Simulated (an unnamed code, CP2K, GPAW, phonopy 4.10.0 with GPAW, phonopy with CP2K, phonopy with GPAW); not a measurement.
# Ta (Im-3m): phonons from several programs, part 2 of 2

Aim: the phonons of Ta (Im-3m) from the forces of several programs and bases.

unnamed code; DFT PBE, scalar-relativistic, plane waves, PAW (first level; the others are named where they enter).

So far. Step 4 (Tight relaxation): The pressure is down to 1.1e-5 GPa, small enough for phonons. Step 5 (Linear response in the unnamed code): The lowest mode on the 3×3×3 mesh, acoustic ones at Γ apart, lies at 78 cm⁻¹.

## 6. Displaced cells, GPAW PBE szp(dzp)

Moving one atom of a 3×3×3 supercell by 0.02 Å and reading all forces gives a row of force constants; symmetry keeps the number of cells small. Atomic orbitals (szp(dzp)) on a grid make a smaller and less complete basis than plane waves.

This step: DFT PBE, scalar-relativistic, numerical atomic orbitals (szp(dzp)), GPAW PAW setups (GPAW 26.7.0).

Contents of forces.py:

```python
import os
import numpy as np
from ase.io import read, write
from gpaw import GPAW, FermiDirac
from glob import glob
from ase.parallel import parprint, world

def calculator(label):
    return GPAW(mode='lcao', basis='szp(dzp)', h=0.2, xc='PBE', kpts={'size': (6, 6, 6), 'gamma': True},
                occupations=FermiDirac(0.1), convergence={'density': 1e-7}, maxiter=200, txt=label + '.txt')

forces = []
for name in sorted(glob('POSCAR-*')):
    atoms = read(name, format='vasp')
    atoms.calc = calculator(name.replace('POSCAR', 'disp'))
    forces.append(atoms.get_forces())
    parprint(name, 'energy', round(atoms.get_potential_energy(), 6), 'eV  largest force', round(float(abs(forces[-1]).max()), 5), 'eV/A', flush=True)
if world.rank == 0:
    np.save('forces.npy', np.array(forces))
```

Contents of POSCAR:

```
Ta
 1.0000000000000000
     1.6596865129147982    1.6596865129147982    1.6596865129147982
    -1.6596865129147982    1.6596865129147982    1.6596865129147982
    -1.6596865129147982   -1.6596865129147982    1.6596865129147982
 Ta 
   1
Direct
  0.0000000000000000  0.0000000000000000  0.0000000000000000
```

Contents of displace.py:

```python
import phonopy
from phonopy.interface.calculator import read_crystal_structure, write_supercells_with_displacements

cell, info = read_crystal_structure('POSCAR', interface_mode='vasp')
ph = phonopy.Phonopy(cell, supercell_matrix=[3, 3, 3], primitive_matrix='P')
ph.generate_displacements(distance=0.02)
write_supercells_with_displacements('vasp', ph.supercell, ph.supercells_with_displacements)
ph.save('phonopy_disp.yaml')
print(len(ph.supercells_with_displacements), 'displaced supercells of', len(ph.supercell), 'atoms')
```

Run with:

```
$ python displace.py
$ mpirun -n 4 gpaw python forces.py
```

The program printed:

```text
POSCAR-001 energy -256.868185 eV  largest force 0.11113 eV/A
```

The largest force component is 0.11 eV/Å.

## 7. Force constants by phonopy, GPAW PBE szp(dzp)

Forces over shifts give the constants, symmetry fills in the rest, and the drift of the forces is removed so that the acoustic modes vanish at Γ. Only wavevectors that fit the supercell are exact.

Contents of phonons.py:

```python
import numpy as np
import phonopy

ph = phonopy.load('phonopy_disp.yaml', produce_fc=False, is_nac=False)
f = np.load('forces.npy')
ph.forces = f - f.mean(axis=1, keepdims=True)
ph.produce_force_constants()
ph.symmetrize_force_constants()
ph.run_mesh([3, 3, 3], is_gamma_center=True)
for q, w, x in zip(ph.mesh.qpoints, ph.mesh.weights, ph.mesh.frequencies):
    print('q', np.round(q, 4), 'weight', w, 'THz', np.round(x, 3))
ph.run_mesh([15, 15, 15], is_gamma_center=True)
ph.run_thermal_properties(temperatures=[100, 300], cutoff_frequency=0.05)
for t, F, S, C in zip(*ph.thermal_properties.thermal_properties):
    print(f'T {t:.0f} K  F {F:.3f} kJ/mol  S {S:.3f} J/K/mol  Cv {C:.3f} J/K/mol')
```

Run with:

```
$ python phonons.py
```

The program printed:

```text
q [0. 0. 0.] weight 1 THz [-0.  0.  0.]
q [0.3333 0.     0.    ] weight 12 THz [2.329 3.235 4.097]
q [-0.3333  0.3333  0.    ] weight 8 THz [2.586 4.069 4.069]
q [0.3333 0.3333 0.3333] weight 6 THz [4.36  4.373 4.373]
T 100 K  F 1.519 kJ/mol  S 15.642 J/K/mol  Cv 19.666 J/K/mol
T 300 K  F -4.468 kJ/mol  S 40.516 J/K/mol  Cv 24.257 J/K/mol
```

Worked out from the results:

```yaml
mean_frequency: 117 cm⁻¹
debye_temperature_second_moment: 224 K
logarithmic_mean_frequency: 113.1 cm⁻¹
lowest_mode_on_the_q_mesh_acoustic_ones_at_the_zone_centre_apart: 77.69 cm⁻¹
zero_point_energy_per_atom: 21.76 meV
heat_capacity_at_300_k: 24.27 J/(mol atoms K)
vibrational_entropy_at_300_k: 40.55 J/(mol atoms K)
```

Frequencies (cm⁻¹) at each irreducible wavevector; negative means imaginary. Frequencies by wavevector:

| q (fractions) | star | mode 1 | mode 2 | mode 3 |
| --- | --- | --- | --- | --- |
| 0 0 0 | 1 | 0 | 0 | 0 |
| 0.3333 0 0 | 12 | 77.69 | 107.9 | 136.7 |
| -0.3333 0.3333 0 | 8 | 86.27 | 135.7 | 135.7 |
| 0.3333 0.3333 0.3333 | 6 | 145.4 | 145.9 | 145.9 |

Phonopy, no LO-TO term. The phonon branches at the labelled points (cm⁻¹):

| point | branch 1 | branch 2 | branch 3 |
| --- | --- | --- | --- |
| Γ | 0 | 0 | 0 |
| H | 158 | 158 | 158 |
| N | 82 | 120 | 156 |
| Γ | 0 | 0 | 0 |
| P | 102 | 102 | 102 |
| H | 158 | 158 | 158 |
| jump to P | 102 | 102 | 102 |
| N | 82 | 120 | 156 |

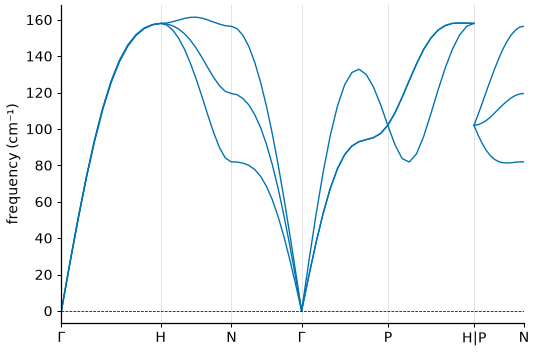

Phonon branches along the path.

Harmonic thermodynamic functions per atom, summed by phonopy over a mesh off the zone centre; melting is ignored. Thermodynamic functions:

| T (K) | F_vib (meV/atom) | S (J/mol-atom/K) | C_V (J/mol-atom/K) |
| --- | --- | --- | --- |
| 0 | 21.76 | 0 | 0 |
| 50 | 21.09 | 4.819 | 10.82 |
| 100 | 15.72 | 15.66 | 19.67 |
| 200 | -9.06 | 30.85 | 23.45 |
| 300 | -46.37 | 40.55 | 24.27 |
| 400 | -92.2 | 47.57 | 24.56 |
| 500 | -144.5 | 53.07 | 24.7 |
| 600 | -201.9 | 57.58 | 24.77 |
| 700 | -263.6 | 61.4 | 24.82 |
| 800 | -329 | 64.72 | 24.85 |
| 900 | -397.6 | 67.64 | 24.87 |
| 1000 | -469.1 | 70.27 | 24.88 |

The highest mode goes from 155 cm⁻¹ in the first level to 161 cm⁻¹ in the same cell.

## 8. Side by side: unnamed-code PBE and GPAW PBE szp(dzp)

Modes are matched by rank at each shared wavevector, so modes of unlike symmetry can be paired where their order differs.

Worked out from the results:

* root-mean-square difference: 5.11 cm⁻¹
* largest difference: 8.96 cm⁻¹
* root-mean-square difference on the path: 5.3 cm⁻¹
* largest difference on the path: 11.1 cm⁻¹

Mode numbers are those of the first run; the acoustic modes at Γ are left out. Frequencies side by side, by row:

| q (reciprocal lattice) | mode | unnamed-code PBE (cm⁻¹) | GPAW PBE szp(dzp) (cm⁻¹) |
| --- | --- | --- | --- |
| 0 0 0.3333 | 1 | 78.01 | 77.69 |
| 0 0 0.3333 | 2 | 108.3 | 107.9 |
| 0 0 0.3333 | 3 | 127.7 | 136.7 |
| 0 0.3333 -0.3333 | 1 | 86.23 | 86.27 |
| 0 0.3333 -0.3333 | 2 | 128.1 | 135.7 |
| 0 0.3333 -0.3333 | 3 | 128.1 | 135.7 |
| 0.3333 0.3333 0.3333 | 1 | 140.3 | 145.4 |
| 0.3333 0.3333 0.3333 | 2 | 143.4 | 145.9 |
| 0.3333 0.3333 0.3333 | 3 | 143.4 | 145.9 |

Lines: unnamed-code PBE. Phonon branches along the path, in cm⁻¹:

| point | branch 1 | branch 2 | branch 3 |
| --- | --- | --- | --- |
| Γ | 0 | 0 | 0 |
| H | 154 | 154 | 154 |
| N | 82 | 120 | 145 |
| Γ | 0 | 0 | 0 |
| P | 93 | 93 | 93 |
| H | 154 | 154 | 154 |
| P | 93 | 93 | 93 |
| N | 82 | 120 | 145 |

The same for GPAW PBE szp(dzp):

| point | branch 1 | branch 2 | branch 3 |
| --- | --- | --- | --- |
| Γ | 0 | 0 | 0 |
| H | 158 | 158 | 158 |
| N | 82 | 120 | 156 |
| Γ | 0 | 0 | 0 |
| P | 102 | 102 | 102 |
| H | 158 | 158 | 158 |
| P | 102 | 102 | 102 |
| N | 82 | 120 | 156 |

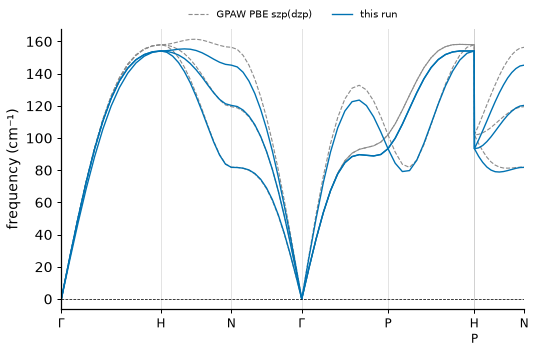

Phonon branches along the path; dashed: GPAW PBE szp(dzp).

Differences on the mesh leave out the acoustic modes at Γ and count each listed wavevector once.

The largest difference on the solved modes is 9.0 cm⁻¹, 5.8 % of the first level's highest frequency, between 128 and 137 cm⁻¹ as paired by rank.

## 9. The ladder

Results are set side by side.

No LO-TO term in any row. Ladder, by row:

| level | volume (Å³/atom) | highest (cm⁻¹) | mean of the real modes (cm⁻¹) | deepest imaginary point, path included (cm⁻¹; 0: none) | zero-point energy (eV/cell) | CPU time (s) | supercell |
| --- | --- | --- | --- | --- | --- | --- | --- |
| unnamed-code PBE | 18.29 | 155.4 | 113.4 | 0 | 0.02109 | 159.9 | 3x3x3 |
| GPAW PBE szp(dzp) | 18.29 | 161.4 | 117 | 0 | 0.02176 | – | 3x3x3 |

The highest mode spans 155.4 to 161.4 cm⁻¹ over the rows.

## 10. Results

```json
{"space group after relaxation": "Im-3m", "volume per atom": "18.3 Å³", "lowest mode on the q mesh (acoustic ones at the zone centre apart) (first level)": "78.0 cm⁻¹", "zero-point energy per atom (first level)": "21.1 meV", "heat capacity at 300 K (first level)": "24.3 J/(mol atoms K)", "highest frequency, unnamed-code PBE": "155.4 cm⁻¹", "highest frequency, GPAW PBE szp(dzp)": "161.4 cm⁻¹"}
```

In words: In the first level's cell, GPAW PBE szp(dzp) misses unnamed-code PBE by 3.3 % of its highest frequency (root mean square). With unnamed-code PBE, Ta is stable on the wavevectors solved, and its spectrum reaches 155 cm⁻¹. Where modes are paired by rank, a crossing of modes can hide larger changes than these shares show. Run on this crystal but set aside and not shown: CP2K PBE DZVP-MOLOPT-SR-GTH (a grid too coarse for forces; it missed the first level by 27 % in the root mean square). These are harmonic frequencies at zero temperature: anharmonic shifts and linewidths and thermal expansion are left out. Spin-orbit coupling is left out, which can matter for the heavy elements here. In a metal the frequencies hang on the k mesh and the smearing, most of all near Kohn anomalies. The q mesh stands for a supercell only 8.6 Å across, so branches between the solved wavevectors are rough. The electrons are smeared by 0.1 eV in the forces, which acts like an electron temperature; in a metal or semimetal, modes can move by several per cent with it and with the k mesh.

[Host names and launcher messages were left out of these logs when they were recorded.]

[Logs are printed without paths, hosts, clocks, repeated set-up lines and the standing remarks that a program may print on its own settings, such as how far it seeks lower states.]

[Hosts, paths, dates, database ids (printed as entryN), source tags and the programs' standing remarks are cut or masked in the printed files.]
